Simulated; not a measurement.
# What other settings do to the phonons of SiS2 (I-42d)

Aim: a phonon run on SiS2 (I-42d) at the usual settings, then tests of other inputs against it.

Calculated with an electronic-structure code; DFT PBEsol+D3(BJ), scalar-relativistic, plane waves, PAW.

## 1. The structure

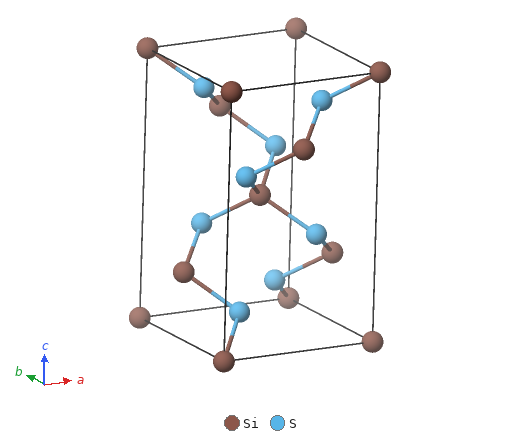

The cell as given, slightly off an axis (silicon brown, sulfur blue). This picture shows the conventional cell, with its axes. Bonds to atoms that aren't drawn are left out. Some periodic images of atoms are drawn too.

As a file:

```cif
data_structure
_symmetry_space_group_name_H-M 'P 1'
_symmetry_Int_Tables_number 1
_cell_length_a 5.7365
_cell_length_b 5.7365
_cell_length_c 5.7365
_cell_angle_alpha 125.076
_cell_angle_beta 125.076
_cell_angle_gamma 81.412
_cell_volume 121.74
loop_
_atom_site_label
_atom_site_type_symbol
_atom_site_fract_x
_atom_site_fract_y
_atom_site_fract_z
_atom_site_occupancy
Si1 Si 0.00000 0.00000 0.00000 1
Si2 Si 0.75000 0.25000 0.50000 1
S3 S 0.37500 0.36517 0.49017 1
S4 S 0.63483 0.12500 0.00983 1
S5 S 0.87500 0.88483 0.50983 1
S6 S 0.11517 0.62500 0.99017 1
```

## 2. Modes at Γ

The cell comes from relaxations at this level that are not shown. The zone centre is the only wavevector solved here; it holds the modes that light can see, as far as symmetry allows. The response to a homogeneous field gives the Born charges and the dielectric tensor, and its change with displacement the Raman tensors.

input.yaml

```yaml
crystal:
  lattice:
    - [-2.6454483323, 2.6454483323, 4.3486795926]
    - [2.6454483323, -2.6454483323, 4.3486795926]
    - [2.6454483323, 2.6454483323, -4.3486795926]
  atoms:
    - { symbol: Si, position: [0.0, 0.0, 0.0] }
    - { symbol: Si, position: [0.75, 0.25, 0.5] }
    - { symbol: S, position: [0.375, 0.3651654536, 0.4901654536] }
    - { symbol: S, position: [0.6348345464, 0.125, 0.0098345464] }
    - { symbol: S, position: [0.875, 0.8848345464, 0.5098345464] }
    - { symbol: S, position: [0.1151654536, 0.625, 0.9901654536] }
kpoints:
  mp_grid: { grid: [8, 8, 8] }
hamiltonian:
  xc: pbesol
  dispersion: d3bj
scf:
  occupations: { method: fixed }
output:
  eigenvalues: true
phonons:
  method: dfpt
  dielectric: true
  rigid_motions: translations
  raman: true
```

Run with:

```sh
$ dft run input.yaml --threads 4 --pin off --max-ram 7168MiB --backend cpu --events-out ev --progress --plain --runs-dir out
```

Numbers of over 12 decimals in the logs are rounded to 6 here.

Output:

```text
Engine: dft, aarch64-unknown-linux-gnu
Pseudopotentials: kind: paw
Pseudopotential: Si, paw, valence charge 4, recommended cutoff 420 eV (normal), Si.paw
Pseudopotential: S, paw, valence charge 6, recommended cutoff 420 eV (normal), S.paw
Functional definition: PBEsol
  exchange = pbesol_x
  correlation = pbesol_c
Crystal: 6 atoms, lattice volume = 121.735 Å³
Basis set: ecut = 420 eV, 2383 PW (Γ), exchange–correlation on 80×80×80 points (8 copies of the dense FFT grid, shifted against one another)
Bands: 22, of which v1, the nominal top of the filled ones, is band 16 counted from 1 (15 counted from 0)
Symmetry: 8 space group operations
k-points: 260 of 512 (irreducible under 1 space group operation, time reversal used)
Non-local potential: Si, projectors of the file, l = 0: 2, l = 1: 2, l = 2: 2
Non-local potential: S, projectors of the file, l = 0: 2, l = 1: 2, l = 2: 2
PAW form: soft (Blöchl's): semilocal exchange-correlation on the pseudo side does not see the compensation charge
PAW frozen core: Si, regenerated for the run's functional, and the local potential with it (the file was generated under x = pbe(κ = 0.804, μ = 0.219515), c = pbe(β = 0.066725))
PAW frozen core: S, regenerated for the run's functional, and the local potential with it (the file was generated under x = pbe(κ = 0.804, μ = 0.219515), c = pbe(β = 0.066725))
PAW one-centre angular grid: Si, 110 points (default); XC on 64 Gauss nodes
PAW one-centre angular grid: S, 110 points (default); XC on 64 Gauss nodes
Initial density: superposition of atomic densities (neutral atoms: chi_scale 0, normalization atom), corrected by the library's trained network
Initial wavefunctions: pseudopotential atomic-orbital guess
Functional: x = pbesol(κ = 0.804, μ = 0.123457), c = pbesol(β = 0.046)
SCF iter   1: F=—  HF=-4787.893722 eV  |F-HF|=—  |Δ(HF+E_count)|=         —  Δρ=3.81e-3  dr2=2.41e-2  ethr=1.77e-3  ⟨swp⟩=5.3  Hψ=28798  notcnv=0  defer=1030
preconditioner: auto → none  [insulator: Δε(μ)=2.489 eV  Ē_g=10.046 eV  n_scr=14 (ndim 8)  ℏωp=19.0 eV  f_vac=0.000  ε∞_Penn≈4.6]
SCF iter   2: F=—  HF=-4787.886578 eV  |F-HF|=—  |Δ(HF+E_count)|=   7.14e-3  Δρ=1.26e-3  dr2=1.91e-3  ethr=7.54e-5  ⟨swp⟩=2.5  Hψ=11897  notcnv=0  defer=1040
SCF iter   3: F=—  HF=-4787.886872 eV  |F-HF|=—  |Δ(HF+E_count)|=   2.94e-4  Δρ=5.84e-4  dr2=3.59e-4  ethr=5.96e-6  ⟨swp⟩=2.0  Hψ=8885  notcnv=0  defer=1040
SCF iter   4: F=—  HF=-4787.887011 eV  |F-HF|=—  |Δ(HF+E_count)|=   1.39e-4  Δρ=1.54e-4  dr2=2.69e-5  ethr=1.12e-6  ⟨swp⟩=2.0  Hψ=8128  notcnv=0  defer=943
SCF iter   5: F=—  HF=-4787.887022 eV  |F-HF|=—  |Δ(HF+E_count)|=   1.10e-5  Δρ=4.56e-5  dr2=1.22e-6  ethr=8.39e-8  ⟨swp⟩=2.1  Hψ=8112  notcnv=0  defer=462
SCF iter   6: F=—  HF=-4787.887025 eV  |F-HF|=—  |Δ(HF+E_count)|=   2.41e-6  Δρ=4.33e-6  dr2=1.32e-8  ethr=3.81e-9  ⟨swp⟩=2.5  Hψ=10038  notcnv=0  defer=445
SCF iter   7: F=—  HF=-4787.887025 eV  |F-HF|=—  |Δ(HF+E_count)|=   1.57e-8  Δρ=5.23e-7  dr2=3.50e-10  ethr=4.13e-11  ⟨swp⟩=2.0  Hψ=8807  notcnv=0  defer=445
SCF iter   8: F=-4787.887025 eV  HF=-4787.887025 eV  |F-HF|=1.82e-12  |Δ(HF+E_count)|=  1.63e-10  Δρ=6.93e-8  dr2=7.68e-12  ethr=1.00e-12  ⟨swp⟩=14.1  Hψ=41102  notcnv=0
SCF 1 converged in 8 iterations: F = -4787.887025 eV  dr2 = 7.68e-12
  greatest PAW one-centre occupation: 0.863 electrons in one spin orbital (limit 2), on the S atom at site 3 (counted from 0), in its partial waves of l = 0
NSCF: frozen V_eff on 3 k-points
DFPT response loops at Γ: preconditioner auto → none (the input reference at scf.mixing.eps_inf says where Resta's filter doesn't serve); β = 0.50; Broyden in place of MSR1
── the response to a field inside a basis, on 8×8×8 k-points: an SCF that follows is theirs, and a resumed run solves both again ──
Bands: 17, of which v1, the nominal top of the filled ones, is band 16 counted from 1 (15 counted from 0)
k-points: 56 of 512 (time reversal used)
Initial density: handed on by an earlier stage of this run
Initial wavefunctions: pseudopotential atomic-orbital guess (no wavefunctions were taken with the density)
Eigensolver: Dense (56 Hₖ)
SCF iter   1: F=—  HF=-4787.880388 eV  |F-HF|=—  |Δ(HF+E_count)|=         —  Δρ=6.57e-5  dr2=1.01e-6  ethr=1.00e-1
preconditioner: auto → none  [insulator: Δε(μ)=2.583 eV  Ē_g=8.951 eV  n_scr=14 (ndim 8)  ℏωp=19.0 eV  f_vac=0.000  ε∞_Penn≈5.5]
SCF iter   2: F=—  HF=-4787.880389 eV  |F-HF|=—  |Δ(HF+E_count)|=   1.24e-6  Δρ=3.26e-5  dr2=2.44e-7  ethr=3.16e-9
SCF iter   3: F=—  HF=-4787.880390 eV  |F-HF|=—  |Δ(HF+E_count)|=   4.64e-7  Δρ=4.12e-6  dr2=4.70e-8  ethr=7.63e-10
SCF iter   4: F=—  HF=-4787.880390 eV  |F-HF|=—  |Δ(HF+E_count)|=   1.29e-8  Δρ=6.29e-7  dr2=3.04e-10  ethr=1.47e-10
SCF iter   5: F=-4787.880390 eV  HF=-4787.880390 eV  |F-HF|=1.18e-11  |Δ(HF+E_count)|=  1.63e-10  Δρ=1.19e-7  dr2=7.33e-12  ethr=1.00e-12
SCF 1 converged in 5 iterations: F = -4787.880390 eV  dr2 = 7.33e-12
  greatest PAW one-centre occupation: 0.863 electrons in one spin orbital (limit 2), on the S atom at site 4 (counted from 0), in its partial waves of l = 0
DFPT response loops at Γ: mixed as the last ones told, above
DFPT response loops at Γ: mixed as the last ones told, above
SCF converged after 8 iterations
Free energy (F): -4787.887025 eV
Harris-Foulkes:  -4787.887025 eV  (|F-HF|=1.82e-12)
Internal energy: -4787.887025 eV  (E = F + TS)
E sigma→0 (E₀):  -4787.887025 eV
Fermi energy:    4.673844 eV
--- Per-component energies (eV) ---
  E_band       = -24.615239
  E_kinetic    = 514.045719
  E_local      = -597.840875  (includes V_loc(G=0)·N_el)
  E_nonlocal   = 165.260055
  E_hartree    = 182.252123
  E_xc         = -495.652695
  E_vxc        = -445.489608  (∫ρ·V_xc dr)
  E_paw        = -3334.701626  (= ΣΔE_a)
  E_vpaw       = -25.094810  (= ΣTr[D̂ρ^β])
  E_aug_tail   = 0.000017  (compensation charges beyond the density's cutoff)
  E_ewald      = -1220.101943
  E_disp       = -1.458719  (pairwise vdW)
  E_core_change = 0.310919  (= ΣΔE_core)
  E_smearing   = -0.000000  (= −TS)
  E_closure    = -0.000000  (closes the sum)
  Σ components = -4787.887025   (vs F -4787.887025, Δ=0.00e0)
--- Band table (eV; the first three rows and the last of 260) ---
  k-point 0: bands = [... 12 lower, 2.8926, 4.2816, 4.2816, 4.6233, 7.2058, 8.3150, 8.8459, 10.2599, ... 2 higher]
  k-point 1: bands = [... 12 lower, 3.0114, 3.8405, 4.2290, 4.4293, 7.4775, 8.6978, 9.1497, 10.0916, ... 2 higher]
  k-point 2: bands = [... 12 lower, 3.0777, 3.8057, 3.9553, 4.1467, 7.9075, 9.1393, 9.3986, 9.9131, ... 2 higher]
  k-point 259: bands = [... 12 lower, 2.7856, 2.7856, 4.2998, 4.2998, 7.7555, 7.7555, 7.7853, 7.7853, ... 2 higher]
--- Phonons (Γ-DFPT): 5 representative perturbations + reference, on 260 of 512 k-points (Σ response iterations 15) ---
  k mesh reduced under 1 symmetry operation, with k and −k counted as one. Each operation leaves every solved perturbation unchanged. A smaller set is not considered because the run solves the response to a homogeneous field
  ASR residual: 1.736e-5 → 0.000e0 eV/Å²; symmetrization residual: 2.349e-6 eV/Å²
  pairwise dispersion correction: d3bj (s6 = 1.0, s8 = 2.9491, a1 = 0.4466, a2_bohr = 6.1742), with the weights of each atom's references fixed at the reference crystal's, and the forces and stress that the weights' published response gives there kept as a pressure on the atom's counted neighbours (hamiltonian.dispersion)
  ASR residual per site (eV/Å²): 1.19e-5 1.19e-5 1.74e-5 1.74e-5 1.74e-5 1.74e-5
  Γ frequencies (cm⁻¹): 0.00 0.00 0.00 126.23 126.23 176.44 202.05 225.50 225.50 276.10 327.36 403.50 463.01 492.97 497.40 497.40 552.02 552.02
  ε∞ (high-frequency dielectric tensor):
        5.854827    -0.000000    -0.000000
       -0.000000     5.854827     0.000000
       -0.000000     0.000000     6.039899
  ε⁰ (static dielectric tensor: ions relaxed, cell fixed):
        7.949479     0.000000    -0.000000
        0.000000     7.949479     0.000000
       -0.000000     0.000000     9.157749
  ε⁰ − ε∞ (ionic part):
        2.094652     0.000000    -0.000000
        0.000000     2.094652     0.000000
       -0.000000     0.000000     3.117850
  softest optical mode at Γ: 126.23 cm⁻¹; the repairs (sum rule, projections) moved no ω² at Γ by more than (0.76 cm⁻¹)²
  Born effective charges Z* (e; rows j = field, columns β = displacement):
    site 0:
         2.91868   -0.97123   -0.00000
         0.97123    2.91868   -0.00000
        -0.00000    0.00000    3.05151
    site 1:
         2.91868    0.97123   -0.00000
        -0.97123    2.91868    0.00000
        -0.00000   -0.00000    3.05151
    site 2:
        -0.99157   -0.00000    0.00000
        -0.00000   -1.92712   -0.78876
         0.00000   -0.75205   -1.52575
    site 3:
        -1.92712   -0.00000    0.78876
        -0.00000   -0.99157    0.00000
         0.75205    0.00000   -1.52575
    site 4:
        -0.99157    0.00000    0.00000
        -0.00000   -1.92712    0.78876
         0.00000    0.75205   -1.52575
    site 5:
        -1.92712   -0.00000   -0.78876
        -0.00000   -0.99157    0.00000
        -0.75205    0.00000   -1.52575
  Z* charge neutrality: 2.559e-3 e pre-enforcement
  solved inside a basis spanned on kpoints, on 8×8×8 k-points: ε∞ is read to err by 2.4e-2, Z* by 1.5e-2 e (field_mesh: kpoints solves on kpoints); Z* is corrected for what the basis lacks
  Raman tensors (in the event stream and the table raman_tensors.tsv): an entry may err by 9.8e-3 Å², one of the second-order susceptibility by 1.8e-2 pm/V (basis, points and sum rule); their sum over the sites missed zero by 6.483e-5 Å² ahead of its enforcement
  optical modes at Γ without the LO–TO term, one row a degenerate level:
      ω (cm⁻¹)  modes    IR ((D/Å)²/amu)  static Raman (Å⁴/amu)  depolarisation
        126.23      2             0.8022                73.7004           0.750
        176.44      1             0.0000                 0.0000               —
        202.05      1             3.4160                48.8007           0.750
        225.50      2             0.6325                59.3774           0.750
        276.10      1             0.0000                42.0747           0.750
        327.36      1             0.0000               972.5431           0.004
        403.50      1             0.0000                 0.0000               —
        463.01      1            20.2112                55.4892           0.750
        492.97      1             0.0000                28.1477           0.750
        497.40      2            37.8304                16.1053           0.750
        552.02      2             7.1365                11.3159           0.750
  optical modes at Γ + LO–TO along q̂ = [1.0000, 0.0000, 0.0000]:
      ω (cm⁻¹)  modes    IR ((D/Å)²/amu)  static Raman (Å⁴/amu)  depolarisation
        126.23      1             0.4011                36.8502           0.750
        129.80      1             0.2332                26.7301           0.750
        176.44      1             0.0000                 0.0000               —
        202.05      1             3.4160                48.8007           0.750
        225.50      1             0.3162                29.6887           0.750
        227.11      1             0.1876                24.0822           0.750
        276.10      1             0.0000                42.0747           0.750
        327.36      1             0.0000               972.5431           0.004
        403.50      1             0.0000                 0.0000               —
        463.01      1            20.2112                55.4892           0.750
        492.97      1             0.0000                28.1477           0.750
        497.40      1            18.9152                 8.0526           0.750
        533.48      1             4.9649                53.3525           0.750
        552.02      1             3.5682                 5.6579           0.750
        579.07      1            17.8151                46.2631           0.750
  optical modes at Γ + LO–TO along q̂ = [0.0000, 1.0000, 0.0000]:
      ω (cm⁻¹)  modes    IR ((D/Å)²/amu)  static Raman (Å⁴/amu)  depolarisation
        126.23      1             0.4011                36.8502           0.750
        129.80      1             0.2332                26.7301           0.750
        176.44      1             0.0000                 0.0000               —
        202.05      1             3.4160                48.8007           0.750
        225.50      1             0.3162                29.6887           0.750
        227.11      1             0.1876                24.0822           0.750
        276.10      1             0.0000                42.0747           0.750
        327.36      1             0.0000               972.5431           0.004
        403.50      1             0.0000                 0.0000               —
        463.01      1            20.2112                55.4892           0.750
        492.97      1             0.0000                28.1477           0.750
        497.40      1            18.9152                 8.0526           0.750
        533.48      1             4.9649                53.3525           0.750
        552.02      1             3.5682                 5.6579           0.750
        579.07      1            17.8151                46.2631           0.750
  optical modes at Γ + LO–TO along q̂ = [0.0000, 0.0000, 1.0000]:
      ω (cm⁻¹)  modes    IR ((D/Å)²/amu)  static Raman (Å⁴/amu)  depolarisation
        126.23      2             0.8022                73.7004           0.750
        176.44      1             0.0000                 0.0000               —
        219.43      1             1.8457                30.2745           0.750
        225.50      2             0.6325                59.3774           0.750
        276.10      1             0.0000                42.0747           0.750
        327.36      1             0.0000               972.5431           0.004
        403.50      1             0.0000                 0.0000               —
        492.97      1             0.0000                28.1477           0.750
        497.40      2            37.8304                16.1053           0.750
        524.97      1            21.7816               205.9011           0.750
        552.02      2             7.1365                11.3159           0.750
```

The job ended after 20 min (4 threads of Arm Neoverse N1, shared host; peak memory 3 GiB).

Reading the cycles: dr2 is the Hartree energy of the density residual (eV), the measure of convergence; HF is the Harris–Foulkes estimate of the energy, which meets the free energy F at convergence.

Numbers from this step:

```yaml
gap_on_the_k_mesh: 2.532 eV
volume_per_atom: 20.29 Å³
sum_rule_residual_before_enforcement: 1.74e-5 eV/Å²
miss_of_the_charge_sum_rule: 0.002559 e
estimated_error_of_the_dielectric_tensor: 0.02364
estimated_error_of_the_born_charges: 0.01516 e
point_group: -42m
highest_optical_mode_at_the_zone_centre_no_lo_to_term: 552.0 cm⁻¹
lowest_optical_zone_centre_mode: 126.2 cm⁻¹
mean_high_frequency_dielectric_constant: 5.917
largest_born_charge_third_of_the_trace: 2.963 e
mean_static_dielectric_constant: 8.352
top_of_the_zone_centre_spectrum_with_the_field: 579.1 cm⁻¹
```

Without the LO-TO term. Patterns of degenerate modes are one choice out of their space. The modes at Γ (shares of kinetic energy by element, %):

| mode | frequency (cm⁻¹) | symmetry | Si % | S % |
| --- | --- | --- | --- | --- |
| 1 | 0.0 | acoustic | 30 | 70 |
| 2 | 0.0 | acoustic | 30 | 70 |
| 3 | 0.0 | acoustic | 30 | 70 |
| 4 | 126.2 | E | 6 | 94 |
| 5 | 126.2 | E | 6 | 94 |
| 6 | 176.4 | A2 | 0 | 100 |
| 7 | 202.1 | B2 | 26 | 74 |
| 8 | 225.5 | E | 42 | 58 |
| 9 | 225.5 | E | 42 | 58 |
| 10 | 276.1 | B1 | 37 | 63 |
| 11 | 327.4 | A1 | 0 | 100 |
| 12 | 403.5 | A2 | 0 | 100 |
| 13 | 463.0 | B2 | 44 | 56 |
| 14 | 493.0 | B1 | 63 | 37 |
| 15 | 497.4 | E | 56 | 44 |
| 16 | 497.4 | E | 56 | 44 |
| 17 | 552.0 | E | 66 | 34 |
| 18 | 552.0 | E | 66 | 34 |

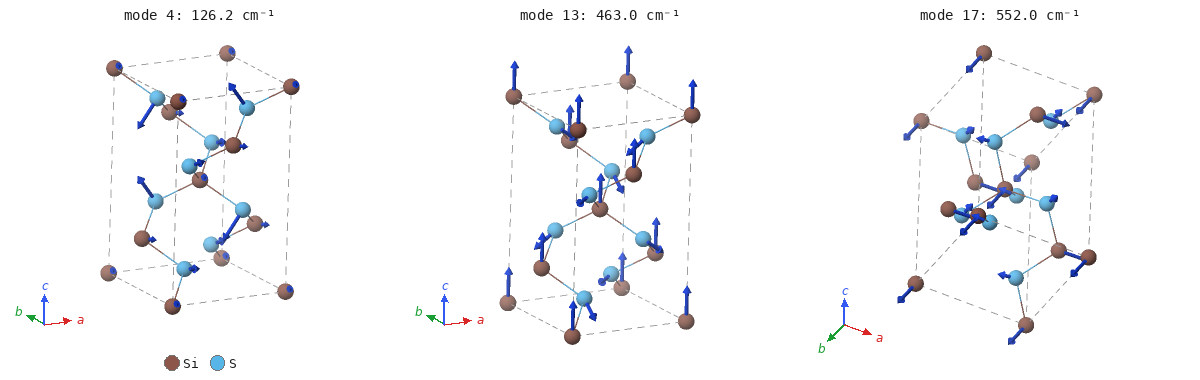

Displacement patterns of modes 4, 13 and 17 at Γ; arrows are exaggerated. Bonds to atoms that aren't drawn are left out. Some periodic images of atoms are drawn too.

Before it was imposed, the acoustic sum rule was missed by 1.7e-5 eV/Å² and the charge sum rule by 0.0026 e. Small misses are needed for a sound result but don't prove that mesh and cutoff are converged. The lowest optical mode is real, 126 cm⁻¹.

## 3. Test: Raman by displacements

The change under test: Raman by displacements. Against the base run the input also has a cap on SCF iterations.

Edit input.yaml of step 2 so:

```diff
@@ -19,2 +19,3 @@
   occupations: { method: fixed }
+  max_iter: 70
 output:
@@ -22,5 +23,6 @@
 phonons:
-  method: dfpt
+  method: fd
   dielectric: true
   rigid_motions: translations
+  supercell: [1, 1, 1]
   raman: true
```

Output:

```text
Error: invalid value for `phonons.raman`: set with method: fd — Raman tensors are formed of the response to a field inside a basis, which finite displacements do not solve; remove raman or use method: dfpt
```

It took 0.05 s on 4 threads; peak memory 0.07 GiB.

The input was rejected at the start.

The program's message: “Error: invalid value for `phonons.raman`: set with method: fd — Raman tensors are formed of the response to a field inside a basis, which finite displacements do not solve; remove raman or use method: …”

The fault put into the input: Raman tensors asked of finite displacements.

(Continued in part 2 of 2.)

[Logs are printed without paths, hosts, clocks, repeated set-up lines and the standing remarks that a program may print on its own settings, such as how far it seeks lower states.]

[Hosts, paths, dates, database ids (printed as entryN), source tags and the programs' standing remarks are cut or masked in the printed files.]
